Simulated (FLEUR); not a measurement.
# Holding the magnetic moment of Ni

Nickel (Ni) in the cubic space group Fm3̄m, a = 3.524 Å. The total spin moment was held at a series of values, computed with PBEsol in FLEUR (14 × 14 × 14 k-points). Energies count from the state without a moment.

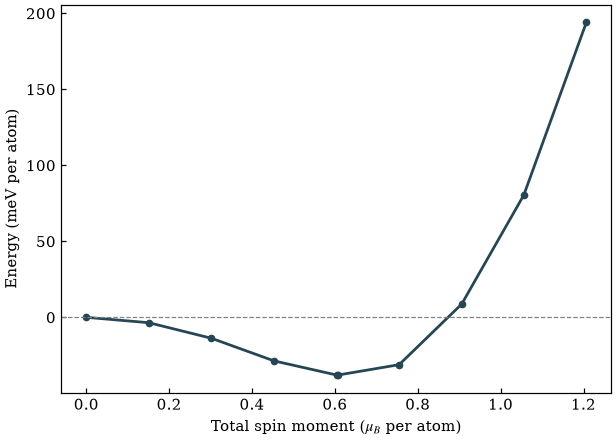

The curve falls from the start: without spin the crystal is unstable towards a moment, as by Stoner's criterion. A run with a free moment settles at 0.61 μB per atom. The lowest point of the curve is 38.0 meV below the state without spin. The real crystal is a ferromagnet.

Wall times in the study that this comes from, which may hold more runs than are used here (FLEUR, SCF, Ni, 1 atom, k-mesh 14×14×14), all on 4 MPI ranks of Arm Neoverse V1, shared host:

| level | runs | wall time |
| --- | --- | --- |
| PBEsol, LAPW, spin-polarised | 9 | 4.9 to 8.7 s each |
| PBEsol, LAPW | 1 | 4.4 s |
